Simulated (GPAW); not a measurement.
# Momentum dependence of losses in Mg₂Si

Mg₂Si (space group Fm3̄m, No. 225), a = 6.350 Å. GPAW computed the loss function with PBE in the random-phase approximation, with local fields, on 8 × 8 × 8 k-points and with Lorentzian lines of 0.40 eV full width. Each curve belongs to one momentum that the fast electron hands over, and is widened by a Gaussian of 0.8 eV, much as a spectrometer would do.

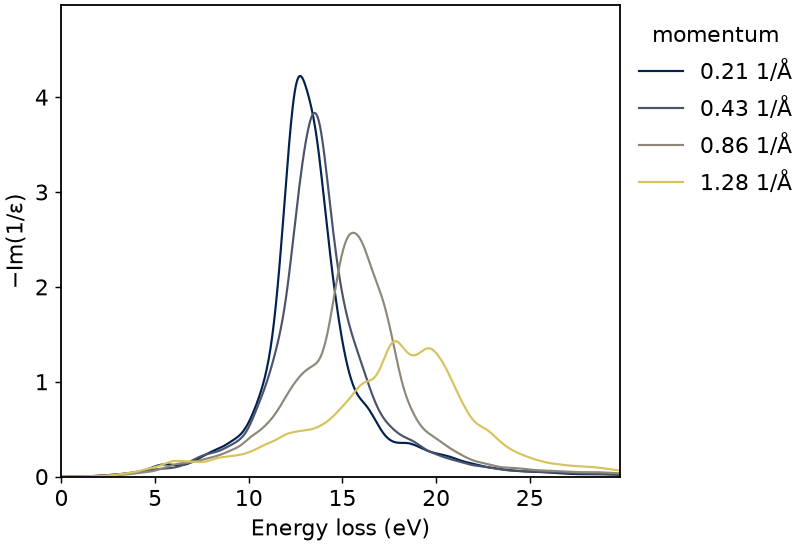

| momentum (1/Å) | highest point (eV) | its height |
| --- | --- | --- |
| 0.21 | 12.8 | 4.23 |
| 0.43 | 13.5 | 3.84 |
| 0.86 | 15.6 | 2.57 |
| 1.28 | 17.8 | 1.43 |

The highest point moves up with momentum, from 12.8 to 17.8 eV. Such a step can come from weight that passes from one maximum to another, rather than from one excitation that shifts. The momentum points along a body diagonal of the cube.

The run also holds a curve at 2.14 1/Å, not shown here: the loss there is too flat to have a clear peak. Small ripples in the curves can come from the mesh.

Measured cost: 20 s on 8 MPI ranks of Arm Neoverse V2, shared host (GPAW, whole script, PBE, Mg2Si, 3 atoms, k-mesh 8×8×8, cutoff 450 eV, screening cutoff 50 eV).
